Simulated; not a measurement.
# The crystal structure of LiCuO₂

LiCuO₂ (space group C2/m, No. 12), a = 5.892 Å, b = 2.729 Å, c = 5.556 Å and β = 118.4°. This is the relaxed structure, by PBE.

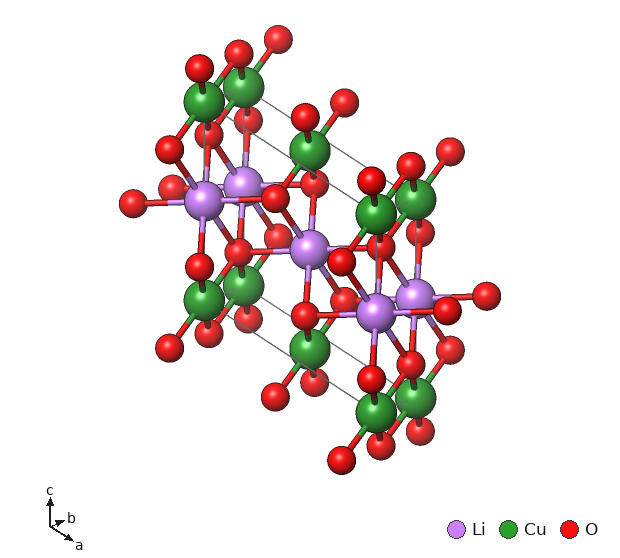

Thin lines mark the conventional cell. Atoms beyond the cell are drawn where they complete the neighbours of those inside.

Around each Li lie six O, at the corners of a distorted octahedron, 2.15–2.16 Å away. Each Cu has four O neighbours, 1.85 Å away, in a flat square. The LiO₆ octahedra share edges with one another. Each O is bound to two Cu and three Li. The bonds link all atoms into one three-dimensional net.

The conventional cell holds 2 formula units in 78.6 Å³, which makes a density of 4.33 g/cm³. Whether LiCuO₂ takes this structure at room conditions isn't tested here.

Measured cost: 84 s on 1 thread of AMD EPYC 9R45 (Zen 5), shared host (cell relaxation, PBE, LiCuO2, 4 atoms, k-mesh 16×16×8, cutoff 420 eV).
